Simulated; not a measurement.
# Na_i (void) in AlN (P6_3mc), charge 0

Aim: the structure, spin and electronic states of Na_i (void) in AlN (P6_3mc) with charge 0. The model is a cell of 72 host atoms with 1 Na put in.

Calculated with an electronic-structure code; plane-wave PAW DFT, r2SCAN; relaxation and single points of a defect supercell.

## (1) The starting structure

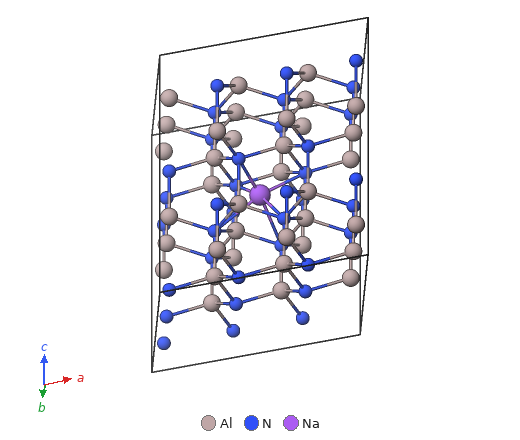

Start, viewed from a free direction; aluminium light grey, nitrogen blue, sodium purple. Bonds to atoms that aren't drawn are left out.

The cell holds 73 atoms: 36 Al, 36 N and 1 Na. Cell: a = 9.320 Å, b = 9.320 Å, c = 9.956 Å, α = 90.0°, β = 90.0°, γ = 120.0°. It derives from AlN (space group P6_3mc). Nearest the centre at fractional (0.667, 0.667, 0.345): Na73 at 0.00 Å, Al65 at 2.03 Å, N67 at 2.03 Å, Al41 at 2.03 Å, N43 at 2.03 Å, N35 at 2.03 Å, Al33 at 2.03 Å, Al66 at 2.36 Å.

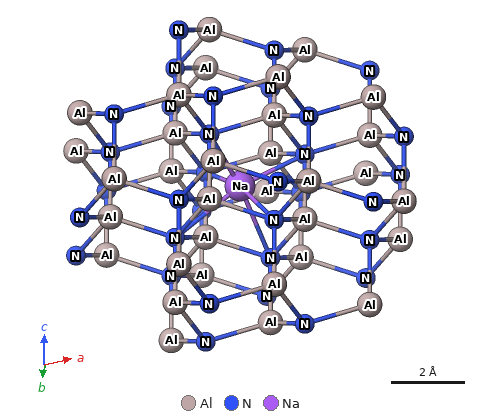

The atoms within 5 Å of the centre.

Coordinates:

```xyz
73
Lattice="9.3196 0.0000 0.0000 -4.6598 8.0710 0.0000 0.0000 0.0000 9.9565" Properties=species:S:1:pos:R:3 pbc="T T T"
Al    1.5533    0.8968    2.4852
Al    0.0000    1.7936    4.9743
N     1.5533    0.8968    4.3848
N     0.0000    1.7936    1.8957
Al    1.5533    0.8968    7.4634
Al    0.0000    1.7936    9.9525
N     1.5533    0.8968    9.3631
N     0.0000    1.7936    6.8739
Al    0.0000    3.5871    2.4852
Al   -1.5533    4.4839    4.9743
N     0.0000    3.5871    4.3848
N    -1.5533    4.4839    1.8957
Al    0.0000    3.5871    7.4634
Al   -1.5533    4.4839    9.9525
N     0.0000    3.5871    9.3631
N    -1.5533    4.4839    6.8739
Al   -1.5533    6.2774    2.4852
Al   -3.1065    7.1742    4.9743
N    -1.5533    6.2774    4.3848
N    -3.1065    7.1742    1.8957
Al   -1.5533    6.2774    7.4634
Al   -3.1065    7.1742    9.9525
N    -1.5533    6.2774    9.3631
N    -3.1065    7.1742    6.8739
Al    4.6598    0.8968    2.4852
Al    3.1065    1.7936    4.9743
N     4.6598    0.8968    4.3848
N     3.1065    1.7936    1.8957
Al    4.6598    0.8968    7.4634
Al    3.1065    1.7936    9.9525
N     4.6598    0.8968    9.3631
N     3.1065    1.7936    6.8739
Al    3.1065    3.5871    2.4852
Al    1.5533    4.4839    4.9743
N     3.1065    3.5871    4.3848
N     1.5533    4.4839    1.8957
Al    3.1065    3.5871    7.4634
Al    1.5533    4.4839    9.9525
N     3.1065    3.5871    9.3631
N     1.5533    4.4839    6.8739
Al    1.5533    6.2774    2.4852
Al    0.0000    7.1742    4.9743
N     1.5533    6.2774    4.3848
N     0.0000    7.1742    1.8957
Al    1.5533    6.2774    7.4634
Al    0.0000    7.1742    9.9525
N     1.5533    6.2774    9.3631
N     0.0000    7.1742    6.8739
Al    7.7663    0.8968    2.4852
Al    6.2130    1.7936    4.9743
N     7.7663    0.8968    4.3848
N     6.2130    1.7936    1.8957
Al    7.7663    0.8968    7.4634
Al    6.2130    1.7936    9.9525
N     7.7663    0.8968    9.3631
N     6.2130    1.7936    6.8739
Al    6.2130    3.5871    2.4852
Al    4.6598    4.4839    4.9743
N     6.2130    3.5871    4.3848
N     4.6598    4.4839    1.8957
Al    6.2130    3.5871    7.4634
Al    4.6598    4.4839    9.9525
N     6.2130    3.5871    9.3631
N     4.6598    4.4839    6.8739
Al    4.6598    6.2774    2.4852
Al    3.1065    7.1742    4.9743
N     4.6598    6.2774    4.3848
N     3.1065    7.1742    1.8957
Al    4.6598    6.2774    7.4634
Al    3.1065    7.1742    9.9525
N     4.6598    6.2774    9.3631
N     3.1065    7.1742    6.8739
Na    3.1065    5.3807    3.4350
```

Screening for the image-charge correction: ε∞ = (4.49, 4.49, 4.72), ε0 = (8.15, 8.15, 9.65), computed on the host (DFPT, PBEsol, on the r2SCAN cell), and a cell off the functional's own equilibrium shifts the ionic part.

The cell's shortest repeat is 9.3 Å.

Spin is on, and the cell's moment is fixed at 1 μB.

## (2) Relaxation, r2SCAN

Random displacements of about 0.05 Å break the site symmetry at the start, so that the relaxation can reach a distorted minimum if there is one. Forces are taken at one point at (¼, ¼, ¼). The electron count is odd, so at least one spin is unpaired; this run locks the moment at 1 μB.

q0_M1.relax/input.yaml

```yaml
crystal:
  lattice:
    - [9.31956554, 9.0e-08, 0.0]
    - [-4.65978284, 8.07098046, 0.0]
    - [0.0, 0.0, 9.95647772]
  atoms:
    - { symbol: Al, position: [0.22222222, 0.11111111, 0.24960167] }
    - { symbol: Al, position: [0.11111111, 0.22222222, 0.49960167] }
    - { symbol: "N", position: [0.22222222, 0.11111111, 0.44039833] }
    - { symbol: "N", position: [0.11111111, 0.22222222, 0.19039833] }
    - { symbol: Al, position: [0.22222222, 0.11111111, 0.74960167] }
    - { symbol: Al, position: [0.11111111, 0.22222222, 0.99960167] }
    - { symbol: "N", position: [0.22222222, 0.11111111, 0.94039833] }
    - { symbol: "N", position: [0.11111111, 0.22222222, 0.69039833] }
    - { symbol: Al, position: [0.22222222, 0.44444444, 0.24960167] }
    - { symbol: Al, position: [0.11111111, 0.55555556, 0.49960167] }
    - { symbol: "N", position: [0.22222222, 0.44444444, 0.44039833] }
    - { symbol: "N", position: [0.11111111, 0.55555556, 0.19039833] }
    - { symbol: Al, position: [0.22222222, 0.44444444, 0.74960167] }
    - { symbol: Al, position: [0.11111111, 0.55555556, 0.99960167] }
    - { symbol: "N", position: [0.22222222, 0.44444444, 0.94039833] }
    - { symbol: "N", position: [0.11111111, 0.55555556, 0.69039833] }
    - { symbol: Al, position: [0.22222222, 0.77777778, 0.24960167] }
    - { symbol: Al, position: [0.11111111, 0.88888889, 0.49960167] }
    - { symbol: "N", position: [0.22222222, 0.77777778, 0.44039833] }
    - { symbol: "N", position: [0.11111111, 0.88888889, 0.19039833] }
    - { symbol: Al, position: [0.22222222, 0.77777778, 0.74960167] }
    - { symbol: Al, position: [0.11111111, 0.88888889, 0.99960167] }
    - { symbol: "N", position: [0.22222222, 0.77777778, 0.94039833] }
    - { symbol: "N", position: [0.11111111, 0.88888889, 0.69039833] }
    - { symbol: Al, position: [0.55555556, 0.11111111, 0.24960167] }
    - { symbol: Al, position: [0.44444444, 0.22222222, 0.49960167] }
    - { symbol: "N", position: [0.55555556, 0.11111111, 0.44039833] }
    - { symbol: "N", position: [0.44444444, 0.22222222, 0.19039833] }
    - { symbol: Al, position: [0.55555556, 0.11111111, 0.74960167] }
    - { symbol: Al, position: [0.44444444, 0.22222222, 0.99960167] }
    - { symbol: "N", position: [0.55555556, 0.11111111, 0.94039833] }
    - { symbol: "N", position: [0.44444444, 0.22222222, 0.69039833] }
    - { symbol: Al, position: [0.55555556, 0.44444444, 0.24960167] }
    - { symbol: Al, position: [0.44444444, 0.55555556, 0.49960167] }
    - { symbol: "N", position: [0.55555556, 0.44444444, 0.44039833] }
    - { symbol: "N", position: [0.44444444, 0.55555556, 0.19039833] }
    - { symbol: Al, position: [0.55555556, 0.44444444, 0.74960167] }
    - { symbol: Al, position: [0.44444444, 0.55555556, 0.99960167] }
    - { symbol: "N", position: [0.55555556, 0.44444444, 0.94039833] }
    - { symbol: "N", position: [0.44444444, 0.55555556, 0.69039833] }
    - { symbol: Al, position: [0.55555556, 0.77777778, 0.24960167] }
    - { symbol: Al, position: [0.44444444, 0.88888889, 0.49960167] }
    - { symbol: "N", position: [0.55555556, 0.77777778, 0.44039833] }
    - { symbol: "N", position: [0.44444444, 0.88888889, 0.19039833] }
    - { symbol: Al, position: [0.55555556, 0.77777778, 0.74960167] }
    - { symbol: Al, position: [0.44444444, 0.88888889, 0.99960167] }
    - { symbol: "N", position: [0.55555556, 0.77777778, 0.94039833] }
    - { symbol: "N", position: [0.44444444, 0.88888889, 0.69039833] }
    - { symbol: Al, position: [0.88888889, 0.11111111, 0.24960167] }
    - { symbol: Al, position: [0.77777778, 0.22222222, 0.49960167] }
    - { symbol: "N", position: [0.88888889, 0.11111111, 0.44039833] }
    - { symbol: "N", position: [0.77777778, 0.22222222, 0.19039833] }
    - { symbol: Al, position: [0.88888889, 0.11111111, 0.74960167] }
    - { symbol: Al, position: [0.77777778, 0.22222222, 0.99960167] }
    - { symbol: "N", position: [0.88888889, 0.11111111, 0.94039833] }
    - { symbol: "N", position: [0.77777778, 0.22222222, 0.69039833] }
    - { symbol: Al, position: [0.88888889, 0.44444444, 0.24960167] }
    - { symbol: Al, position: [0.77777778, 0.55555556, 0.49960167] }
    - { symbol: "N", position: [0.88888889, 0.44444444, 0.44039833] }
    - { symbol: "N", position: [0.77777778, 0.55555556, 0.19039833] }
    - { symbol: Al, position: [0.88888889, 0.44444444, 0.74960167] }
    - { symbol: Al, position: [0.77777778, 0.55555556, 0.99960167] }
    - { symbol: "N", position: [0.88888889, 0.44444444, 0.94039833] }
    - { symbol: "N", position: [0.77777778, 0.55555556, 0.69039833] }
    - { symbol: Al, position: [0.88888889, 0.77777778, 0.24960167] }
    - { symbol: Al, position: [0.77777778, 0.88888889, 0.49960167] }
    - { symbol: "N", position: [0.88888889, 0.77777778, 0.44039833] }
    - { symbol: "N", position: [0.77777778, 0.88888889, 0.19039833] }
    - { symbol: Al, position: [0.88888889, 0.77777778, 0.74960167] }
    - { symbol: Al, position: [0.77777778, 0.88888889, 0.99960167] }
    - { symbol: "N", position: [0.88888889, 0.77777778, 0.94039833] }
    - { symbol: "N", position: [0.77777778, 0.88888889, 0.69039833] }
    - { symbol: Na, position: [0.666667, 0.666667, 0.345] }
  host:
    repeats: [3, 3, 2]
    atoms:
      - { symbol: Al, position: [0.66666667, 0.33333333, 0.49920333] }
      - { symbol: Al, position: [0.33333333, 0.66666667, 0.99920333] }
      - { symbol: "N", position: [0.66666667, 0.33333333, 0.88079667] }
      - { symbol: "N", position: [0.33333333, 0.66666667, 0.38079667] }
basis:
  ecutwfc: 500
  xc_grid: 2
hamiltonian:
  xc: r2scan
  pseudopotentials: { kind: paw, paw: { folder: soft_1 } }
kpoints:
  mp_grid: { grid: [1, 1, 1], shift: [0.25, 0.25, 0.25] }
magnetization:
  spin_polarized: true
  initial_magnetization: 1
  spin_locking: { lock_magnetization: hard }
scf:
  occupations: { method: fixed }
  max_iter: 100
output:
  forces: true
  charged_corrections:
    epsilon: [4.49, 4.49, 4.72]
    static_epsilon: [8.15, 8.15, 9.65]
    defect_position: [0.666667, 0.666667, 0.345]
relax:
  f_tol: 0.02
  max_steps: 80
  random_displacement: { amplitude: 0.05, seed: 4541 }
checkpoint:
  write: "../q0_M1.relax.run"
  compress: false
  write_wavefunctions: true
  write_every: 100000
```

Started as:

```sh
> dft run input.yaml --threads 4 --pin off --max-ram 7536MiB --backend cpu --events-out ev --progress --plain --runs-dir out
```

Numbers of over 12 decimals in the logs are rounded to 6 here.

The log of the run:

```text
[... repeated set-up lines and file paths are left out, and long positions are rounded to six places ...]
Warning: This run holds its total moment fixed (magnetization.spin_locking.lock_magnetization: hard) and mixes its density by anderson or broyden (scf.mixing.algorithm, typed or taken by auto). [...]
Engine: dft, aarch64-unknown-linux-gnu
Pseudopotentials: kind: paw
Pseudopotential: Al, paw, valence charge 3, recommended cutoff 500 eV (meta_gga), soft_1/Al.paw
Pseudopotential: N, paw, valence charge 5, recommended cutoff 500 eV (meta_gga), soft_1/N.paw
Pseudopotential: Na, paw, valence charge 9, recommended cutoff 500 eV (meta_gga), soft_1/Na.paw
Functional definition: r2SCAN
  parameter k0 = 0.174
  parameter k1 = 0.065
  parameter a1 = 4.9479
  exchange = r2scan_x(k0 = k0, k1 = k1, a1 = a1)
  correlation = r2scan_c
Crystal: 73 atoms, lattice volume = 748.907 Å³
Basis set: ecut = 500 eV, 18913 PW (Γ), exchange–correlation on 144×144×150 points (8 copies of the dense FFT grid, shifted against one another)
Bands: 222, of which v1, the nominal top of the filled ones, is band 149 counted from 1 (148 counted from 0)
Symmetry: 1 space group operations
k-points: 1
Non-local potential: Al, projectors of the file, l = 0: 2, l = 1: 2, l = 2: 1
Non-local potential: N, projectors of the file, l = 0: 2, l = 1: 2, l = 2: 1
Non-local potential: Na, projectors of the file, l = 0: 3, l = 1: 2, l = 2: 1
PAW form: soft (Blöchl's): semilocal exchange-correlation on the pseudo side does not see the compensation charge
PAW frozen core: Al, regenerated for the run's functional (the file was generated under x = pbe(κ = 0.804, μ = 0.219515), c = pbe(β = 0.066725))
PAW frozen core: N, regenerated for the run's functional (the file was generated under x = pbe(κ = 0.804, μ = 0.219515), c = pbe(β = 0.066725))
PAW frozen core: Na, regenerated for the run's functional (the file was generated under x = pbe(κ = 0.804, μ = 0.219515), c = pbe(β = 0.066725))
PAW one-centre angular grid: Al, 302 points (default); XC on 160 Gauss nodes
PAW one-centre angular grid: N, 302 points (default); XC on 160 Gauss nodes
PAW one-centre angular grid: Na, 302 points (default); XC on 317 of its mesh's 2451 points in the sphere
Initial density: superposition of atomic densities (chi_scale 0.1, normalization cell, long waves kept (reshape's long-wave potential 0.36 eV rms))
Starting moments: Σ|m| = 1 μB on 73 of 73 sites
Initial wavefunctions: pseudopotential atomic-orbital guess
Functional: x = r2scan, c = r2scan; τ floored in thin density (d = 2e-4 eV/Å³)
SCF iter   1: F=—  HF=-34940.084128 eV  |F-HF|=—  |Δ(HF+E_count)|=         —  Δρ=6.72e-2 (↑6.72e-2 ↓6.69e-2)  dr2=1.69e2  dr2_τ=4.82e0  dr2_m=4.72e-2  M=1.000 μB ∫|m|=1.004 μB  β_m=1.20  ethr=3.10e-3  ⟨swp⟩=4.0  Hψ=1436  notcnv=0  defer=140
preconditioner: auto → Resta (q_TF=auto, 2.339 Å⁻¹)  ε∞=3.3  [insulator: Δε(μ)=0.465 eV  Ē_g=15.214 eV  n_scr=162 (ndim 8)  ℏωp=23.1 eV  f_vac=0.000  ε∞_Penn≈3.3]
spin=Collinear: Resta preconditioning applied to the charge; magnetization (m = ρ↑ − ρ↓) channel mixes plain (no charge-response kernel on spin).
SCF iter   2: F=—  HF=-34907.136022 eV  |F-HF|=—  |Δ(HF+E_count)|=    3.29e1  Δρ=3.51e-2 (↑3.51e-2 ↓3.51e-2)  dr2=4.80e1  dr2_τ=3.75e-1  dr2_m=4.38e-2  M=1.000 μB ∫|m|=1.115 μB  β_m=1.20  ethr=3.10e-3  ⟨swp⟩=3.0  Hψ=775  notcnv=0  defer=142  κ⁻¹=1.0e0(r=1)
SCF iter   3: F=—  HF=-34900.794178 eV  |F-HF|=—  |Δ(HF+E_count)|=    6.34e0  Δρ=1.78e-2 (↑1.78e-2 ↓1.78e-2)  dr2=6.92e0  dr2_τ=1.90e0  dr2_m=2.69e-2  M=1.000 μB ∫|m|=1.189 μB  β_m=1.20  ethr=3.10e-3  ⟨swp⟩=3.0  Hψ=1095  notcnv=0  defer=139  κ⁻¹=7.9e-2(r=2)
[...]
relax step   6: F+E_penalty+E_count = -34907.42658294 eV  Δ(F+E_penalty+E_count) = -3.691e-2 eV  max|allowed force component| = 8.880e-2 eV/Å  Δτ_max = 0.0497 Å  (7 SCF iters, dr2 threshold 1.28e-5 eV, accepted)
relax step   8: F+E_penalty+E_count = -34907.43071638 eV  Δ(F+E_penalty+E_count) = -2.249e-4 eV  max|allowed force component| = 4.089e-3 eV/Å  Δτ_max = 0.0019 Å  (7 SCF iters, accepted)
NSCF: frozen V_eff on 1 k-points
[...]
SCF 9 converged in 2 iterations: F = -34907.430716 eV  dr2 = 3.08e-9
NSCF: frozen V_eff on 1 k-points
[...]
SCF converged after 2 iterations
Stability not checked: this state was not tested for a lower state beside it, because the mixer in use, unlike msr1, does not test its closes by its own steps (another_mixer; see scf.mixing.algorithm and scf.lower_state_search)
Magnetization: 1.0000 μB (149.0000 up, 148.0000 down)
Absolute magnetization: 1.1028 μB (∫|ρ↑−ρ↓|, with the PAW one-centre terms)
Spin contamination: 0.0034 ħ² per cell (⟨S²⟩ above its minimum at these occupations)
Per-site moments (μB) at R_I (Å): [(2.6586815977067438e-5, 0.773498), (0.000261933, 0.780694), (0.00313933, 0.775248), [... 70 left out ...]
Free energy (F): -34907.430716 eV
Harris-Foulkes:  -34907.430716 eV  (|F-HF|=7.49e-10)
Internal energy: -34907.430716 eV  (E = F + TS)
E sigma→0 (E₀):  -34907.430716 eV
Fermi energy:    11.601336 (↑ 11.601336, ↓ 6.860517) eV
--- Per-component energies (eV) ---
  E_band       = 275.959693
  E_kinetic    = 5811.689061
  E_local      = -9277.729955  (includes V_loc(G=0)·N_el)
  E_nonlocal   = 1855.035046
  E_hartree    = 3480.327664
  E_xc         = -3508.921770
  E_vxc        = -4305.880198  (∫ρ·V_xc dr)
  E_paw        = -22078.401588  (= ΣΔE_a)
  E_vpaw       = -998.509706  (= ΣTr[D̂ρ^β])
  E_aug_tail   = 0.000360  (compensation charges beyond the density's cutoff)
  E_vtau       = 230.699604  (kinetic-family band-sum trace: ∫τ·v_τ [+ j·A + Jᵃ·Aᵃ] dr)
  E_ewald      = -11186.175043
  E_core_change = -3.254492  (= ΣΔE_core)
  E_smearing   = -0.000000  (= −TS)
  E_closure    = 0.000000  (closes the sum)
  Σ components = -34907.430716   (vs F -34907.430716, Δ=0.00e0)
--- Forces (eV/Å), atoms counted from 1 ---
  atom   1  Al     0.00072245    -0.00037875     0.00118344
  atom   2  Al     0.00139151    -0.00037268    -0.00128289
  [... 30 atoms left out ...]
  atom  33  Al    -0.00038982     0.00138889    -0.00209045
  [... 1 atom left out ...]
  atom  35  N      0.00096778    -0.00026657     0.00024009
  [... 5 atoms left out ...]
  atom  41  Al     0.00065116    -0.00262497    -0.00390720
  [... 1 atom left out ...]
  atom  43  N      0.00051190     0.00005328     0.00204006
  [... 16 atoms left out ...]
  atom  60  N     -0.00056955     0.00154498     0.00136139
  [... 4 atoms left out ...]
  atom  65  Al    -0.00107156    -0.00197891    -0.00385745
  atom  66  Al     0.00029435    -0.00011603    -0.00201368
  atom  67  N     -0.00063500    -0.00030087     0.00372579
  atom  68  N      0.00041854    -0.00115039     0.00182114
  [... 4 atoms left out ...]
  atom  73  Na    -0.00073604    -0.00005157     0.00195982
  max |Σ_I F_I| component: 2.71e-2 eV/Å
--- Band table (eV) ---
  k-point 0 ↑: bands = ["-45.9404", "-16.5697", "-16.5676", "-16.4757", [... 214 left out ...] "18.0050", "18.3632", "18.5342", "18.5437"]
  k-point 0 ↓: bands = ["-45.9379", "-16.5681", "-16.5660", "-16.4664", [... 214 left out ...] "18.0363", "18.3922", "18.5600", "18.6193"]
--- Relaxed structure (8 steps of the walk, 8 accepted, 0 SCFs on fresh bases) ---
  F+E_penalty+E_count = -34907.43071638 eV   max|allowed force component| = 4.089e-3 eV/Å
  atoms:
    - { symbol: Al, position: [0.221627, 0.110334, 0.250327] }
    - { symbol: Al, position: [0.110175, 0.221818, 0.500301] }
    [... 30 atoms left out ...]
    - { symbol: Al, position: [0.543638, 0.421655, 0.237691] }
    [... 1 atom left out ...]
    - { symbol: N, position: [0.548827, 0.432086, 0.431930] }
    [... 5 atoms left out ...]
    - { symbol: Al, position: [0.544044, 0.788243, 0.237650] }
    [... 1 atom left out ...]
    - { symbol: N, position: [0.549251, 0.783185, 0.431955] }
    [... 16 atoms left out ...]
    - { symbol: N, position: [0.776475, 0.555363, 0.189581] }
    [... 4 atoms left out ...]
    - { symbol: Al, position: [0.910360, 0.788243, 0.237734] }
    - { symbol: Al, position: [0.773603, 0.881059, 0.509745] }
    - { symbol: N, position: [0.899799, 0.782888, 0.431941] }
    - { symbol: N, position: [0.776566, 0.886569, 0.189531] }
    [... 4 atoms left out ...]
    - { symbol: Na, position: [0.665956, 0.665974, 0.336036] }
```

The job ended after 4.2 min (4 threads of Arm Neoverse V2, shared host; peak memory 2.7 GiB).

The steps of the relaxation:

| step | energy less that of the first step (eV) | largest force component (eV/Å) |
| --- | --- | --- |
| 1 | 0.0000 | 5.0700 |
| 2 | -3.7939 | 1.6605 |
| 3 | -4.1426 | 1.8577 |
| 4 | -4.4836 | 1.4399 |
| 5 | -4.6577 | 0.4036 |
| 6 | -4.6946 | 0.0888 |
| 7 | -4.6985 | 0.0312 |
| 8 | -4.6988 | 0.0041 |

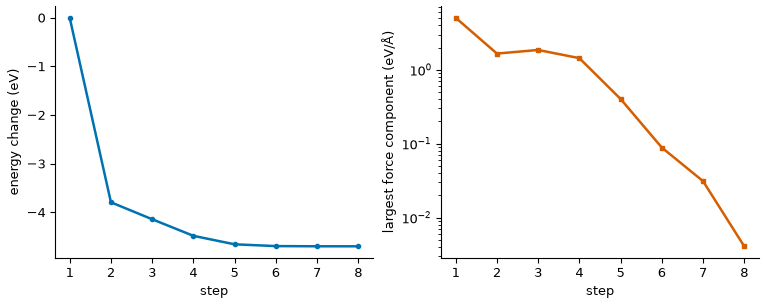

Energy and largest force along the relaxation.

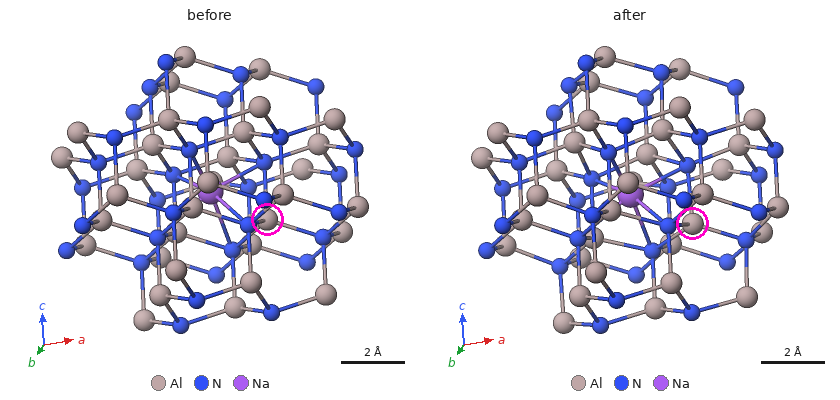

Before and after: the atoms that start within 5 Å of the centre. Al65, which moves most, is ringed if it is among them.

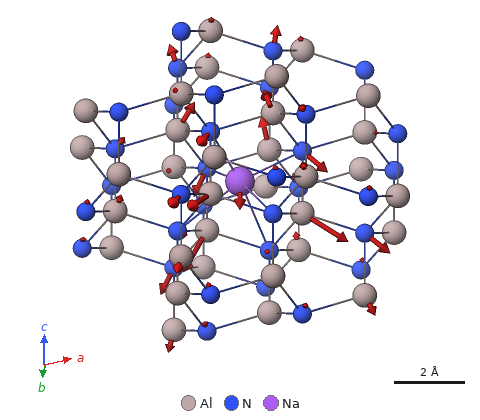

Displacements in the relaxation from the typed sites near the centre, exaggerated, the mean shift taken out; the longest in the cell stands for 0.21 Å.

The atoms that moved most (Å, from the sites as typed, ahead of the random displacement, the mean shift of all atoms taken out):

```csv
atom,dx,dy,dz,length
Al65,0.154,0.090,-0.116,0.213
Al33,-0.002,-0.178,-0.117,0.213
Al41,-0.153,0.090,-0.117,0.213
N43,-0.081,0.049,-0.082,0.125
N35,-0.002,-0.094,-0.083,0.125
N67,0.081,0.047,-0.082,0.125
N20,0.081,0.046,-0.078,0.122
N28,0.002,-0.093,-0.077,0.121
```

The largest force component ends at 0.0041 eV/Å, within the tolerance of 0.02 eV/Å. The energy fell by 4.70 eV, counted from the randomly displaced start.

Neighbours of Na73 at the end:

| atom | distance (Å) |
| --- | --- |
| N67 | 2.115 |
| N35 | 2.115 |
| N43 | 2.116 |
| Al41 | 2.201 |
| Al33 | 2.202 |
| Al65 | 2.202 |
| N36 | 2.301 |
| N68 | 2.302 |
| N60 | 2.305 |

(Continued in part 2 of 2.)

[Logs are printed without paths, hosts, clocks, repeated set-up lines and the standing remarks that a program may print on its own settings, such as how far it seeks lower states.]

[Hosts, paths, dates, database ids (printed as entryN), source tags and the programs' standing remarks are cut or masked in the printed files.]

[A defect's name tells the site on which it was built; relaxed atoms can leave that site.]

[For some hosts the program warned that the k-mesh of the response run may be too coarse for force constants and the static dielectric constant; such warnings are not shown here.]
